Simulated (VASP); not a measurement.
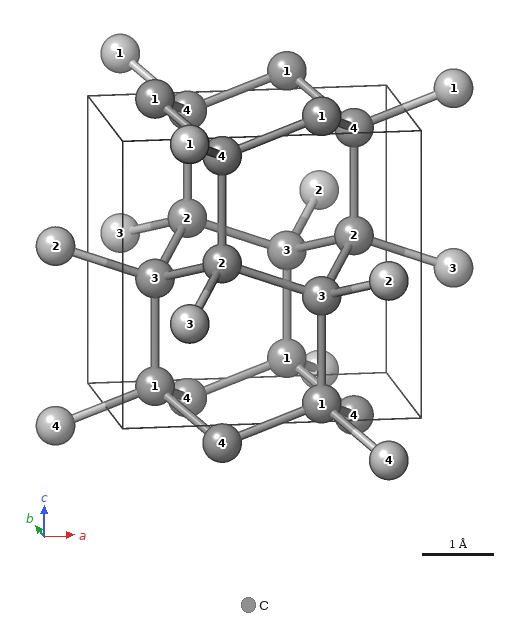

Fig. 1: The structure as given in the input (ball-and-stick view of the cell 2 times as large as that of the calculation, set on its symmetry axes, seen slightly off an axis; neighbours outside the cell are drawn fainter; atoms are numbered from 1 in the order of the input).

**C: geometry relaxation**

- system: C (4 atoms in the cell)
- method: Kohn-Sham DFT of a periodic cell, PBEsol with D4, VASP PAW PBE potentials, recommended, spin-polarised (VASP 6.6.1)

The structure derives from an entry of the Crystallography Open Database. It belongs to a series of runs on one base structure; here: cell strained at random at fixed volume.

### OSZICAR
```
N       E                     dE             d eps       ncg     rms          rms(c)
DAV:   1     0.259776770060E+02    0.25978E+02   -0.88325E+03 26368   0.119E+03
DAV:   2    -0.370311414120E+02   -0.63009E+02   -0.58455E+02 36517   0.209E+02
DAV:   3    -0.392488204453E+02   -0.22177E+01   -0.22043E+01 34958   0.357E+01
DAV:   4    -0.392655463146E+02   -0.16726E-01   -0.16713E-01 31511   0.352E+00
DAV:   5    -0.392657996946E+02   -0.25338E-03   -0.25328E-03 35245   0.380E-01    0.927E+00
DAV:   6    -0.386819295075E+02    0.58387E+00   -0.69224E-01 28282   0.616E+00    0.478E+00
DAV:   7    -0.383485034961E+02    0.33343E+00   -0.51470E-01 30777   0.533E+00    0.206E+00
DAV:   8    -0.383546990552E+02   -0.61956E-02   -0.90795E-02 31737   0.243E+00    0.677E-01
DAV:   9    -0.383552653597E+02   -0.56630E-03   -0.28579E-03 33872   0.602E-01    0.356E-01
DAV:  10    -0.383549490435E+02    0.31632E-03   -0.58221E-04 31432   0.246E-01    0.118E-01
DAV:  11    -0.383549501743E+02   -0.11308E-05   -0.91921E-05 33242   0.788E-02    0.226E-02
DAV:  12    -0.383549561081E+02   -0.59338E-05   -0.80001E-06 32857   0.333E-02    0.125E-02
DAV:  13    -0.383549594412E+02   -0.33330E-05   -0.25285E-06 28782   0.179E-02    0.331E-03
DAV:  14    -0.383549593571E+02    0.84043E-07   -0.11418E-07 17726   0.380E-03
   1 F= -.38830439E+02 E0= -.38830439E+02  d E =-.388304E+02  mag=     0.0000
       N       E                     dE             d eps       ncg     rms          rms(c)
DAV:   1    -0.383503105113E+02    0.46489E-02   -0.65245E-01 29462   0.721E+00    0.142E-01
DAV:   2    -0.383508642395E+02   -0.55373E-03   -0.86593E-03 33945   0.809E-01    0.943E-02
DAV:   3    -0.383507013643E+02    0.16288E-03   -0.39561E-04 32572   0.209E-01    0.997E-03
DAV:   4    -0.383507034433E+02   -0.20790E-05   -0.52600E-05 33082   0.629E-02    0.756E-03
DAV:   5    -0.383507032429E+02    0.20035E-06   -0.60958E-07 23906   0.776E-03
   2 F= -.38826188E+02 E0= -.38826188E+02  d E =0.425093E-02  mag=    -0.0000
       N       E                     dE             d eps       ncg     rms          rms(c)
DAV:   1    -0.383555716627E+02   -0.48682E-02   -0.33346E-01 29492   0.515E+00    0.103E-01
DAV:   2    -0.383558493770E+02   -0.27771E-03   -0.43700E-03 33740   0.576E-01    0.672E-02
DAV:   3    -0.383557668044E+02    0.82573E-04   -0.19308E-04 32547   0.146E-01    0.694E-03
DAV:   4    -0.383557684032E+02   -0.15988E-05   -0.25590E-05 33022   0.430E-02    0.533E-03
DAV:   5    -0.383557683611E+02    0.42021E-07   -0.26150E-07 22581   0.534E-03
   3 F= -.38831249E+02 E0= -.38831249E+02  d E =-.810263E-03  mag=     0.0000
       N       E                     dE             d eps       ncg     rms          rms(c)
DAV:   1    -0.383557569795E+02    0.11424E-04   -0.20543E-03 30102   0.401E-01    0.853E-03
DAV:   2    -0.383557582568E+02   -0.12773E-05   -0.23750E-05 33614   0.428E-02    0.531E-03
DAV:   3    -0.383557576918E+02    0.56498E-06   -0.10674E-06 23733   0.110E-02
   4 F= -.38831239E+02 E0= -.38831239E+02  d E =0.106374E-04  mag=    -0.0000
       N       E                     dE             d eps       ncg     rms          rms(c)
DAV:   1    -0.383557713925E+02   -0.13136E-04   -0.92008E-04 29797   0.268E-01    0.562E-03
DAV:   2    -0.383557719547E+02   -0.56219E-06   -0.10966E-05 33597   0.291E-02    0.352E-03
DAV:   3    -0.383557717061E+02    0.24856E-06   -0.49665E-07 21051   0.753E-03
   5 F= -.38831253E+02 E0= -.38831253E+02  d E =-.327950E-05  mag=     0.0000
```

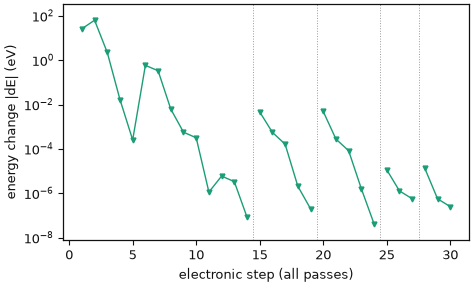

Fig. 2: Convergence of the self-consistent field: energy change |dE| against the electronic step. Each stretch between dotted lines is the SCF of one geometry step of a relaxation. The 5 ionic steps take 3 to 14 electronic steps each. The density is held fixed in the first few steps, and dE rises again when its update begins.

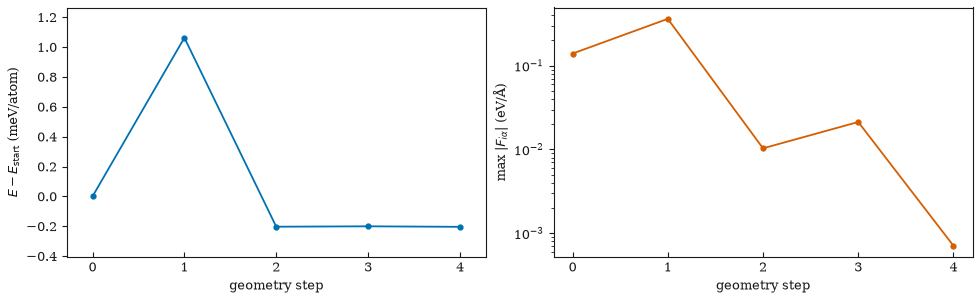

Fig. 3: Progress of the relaxation, step by step (steps are counted from 0). The atoms keep their places (all moves are under 0.005 Å). The lattice vectors keep their values. Among the contacts that change: C2–C3 1.515 → 1.519 Å. The space group stays P-1 (No. 2). The energy falls by 0.2 meV per atom in 4 geometry steps. Largest force component: 0.14 eV/Å at the start, 0.00071 eV/Å at the end. (Atoms are counted from 1 in the order of the input.)

### Trajectory as extended XYZ (Å, eV, eV/Å), 5 frames, from step=0 to step=4
```
4
Lattice="2.4822 0.0200 0.0003 -1.2237 2.1554 0.0247 0.0005 0.0469 4.2219" Properties=species:S:1:pos:R:3:forces:R:3 step=0 energy=-38.83044
C     1.2474    0.7758    3.9665    0.0666   0.0839  -0.0967
C     0.0118    1.4641    1.8637   -0.0863   0.1395  -0.1067
C     1.2472    0.7582    2.3833    0.0863  -0.1395   0.1067
C     0.0116    1.4465    0.2805   -0.0666  -0.0839   0.0967
4
Lattice="2.4822 0.0200 0.0003 -1.2237 2.1554 0.0247 0.0005 0.0469 4.2219" Properties=species:S:1:pos:R:3:forces:R:3 step=1 energy=-38.82619
C     1.2506    0.7799    3.9618   -0.1309  -0.2399   0.2268
C     0.0076    1.4709    1.8585    0.2032  -0.3619   0.2568
C     1.2513    0.7515    2.3884   -0.2032   0.3619  -0.2568
C     0.0084    1.4425    0.2851    0.1309   0.2399  -0.2268
4
Lattice="2.4822 0.0200 0.0003 -1.2237 2.1554 0.0247 0.0005 0.0469 4.2219" Properties=species:S:1:pos:R:3:forces:R:3 step=2 energy=-38.83125
C     1.2483    0.7770    3.9652    0.0103  -0.0096  -0.0049
C     0.0106    1.4661    1.8622   -0.0002  -0.0044  -0.0025
C     1.2484    0.7563    2.3848    0.0002   0.0044   0.0025
C     0.0107    1.4454    0.2818   -0.0103   0.0096   0.0049
4
Lattice="2.4822 0.0200 0.0003 -1.2237 2.1554 0.0247 0.0005 0.0469 4.2219" Properties=species:S:1:pos:R:3:forces:R:3 step=3 energy=-38.83124
C     1.2487    0.7766    3.9650   -0.0213   0.0193   0.0099
C     0.0106    1.4659    1.8621   -0.0016   0.0087   0.0055
C     1.2484    0.7565    2.3849    0.0016  -0.0087  -0.0055
C     0.0103    1.4458    0.2820    0.0213  -0.0193  -0.0099
4
Lattice="2.4822 0.0200 0.0003 -1.2237 2.1554 0.0247 0.0005 0.0469 4.2219" Properties=species:S:1:pos:R:3:forces:R:3 step=4 energy=-38.83125
C     1.2484    0.7768    3.9651    0.0001  -0.0003  -0.0001
C     0.0106    1.4660    1.8622   -0.0007  -0.0001   0.0001
C     1.2484    0.7564    2.3848    0.0007   0.0001  -0.0001
C     0.0105    1.4455    0.2819   -0.0001   0.0003   0.0001
```

This output came from the following input.

### INCAR
```
ENCUT = 520.000000
SIGMA = 0.050000
EDIFF = 1.00e-06
EDIFFG = -1.00e-02
ALGO = Normal
GGA = PS
PREC = Accurate
IBRION = 2
ISIF = 2
ISMEAR = -5
ISPIN = 2
LORBIT = 11
NELM = 60
NSW = 40
IVDW = 13
LASPH = .TRUE.
LCHARG = .FALSE.
LWAVE = .FALSE.
LREAL = .FALSE.
MAGMOM = 4*0.5000
```

### KPOINTS
```
KPOINTS created by Atomic Simulation Environment
0
Gamma
12 12 7
0 0 0
```

### POSCAR
```
C
1.0
    2.4822010000      0.0200390000      0.0003210000
   -1.2237460000      2.1553930000      0.0247220000
    0.0005250000      0.0469200000      4.2219280000
C
4
Direct
    0.6666666667      0.3333333333      0.9375000000
    0.3333333333      0.6666666667      0.4375000000
    0.6666666667      0.3333333333      0.5625000000
    0.3333333333      0.6666666667      0.0625000000
```

Launched with:
```bash
python run.py
```

### Summary

| quantity | value |
| --- | --- |
| outcome | converged |
| space group (tolerance 0.01 Å) | P-1 (2) |
| electrons treated | 16 |
| free energy | −38.8313 eV |
| dispersion energy | −0.4755 eV |
| Fermi energy | 10.174 eV |
| gap on the k-point mesh | 2.97 eV |
| net moment of the cell | 0.00 μB |
| pressure | −5.48 GPa |
| final volume | 22.69 Å³ |
| largest force (length of the vector) at the end | 0.001 eV/Å |
| final cell | a = 2.482 Å, b = 2.479 Å, c = 4.222 Å, α = 88.88°, β = 89.98°, γ = 119.12° |
| hardware | 1 thread of AMD EPYC (Zen 5), 450 GiB of memory available, shared host |
| wall time | 4.5 min |
| peak memory | 0.28 GiB |
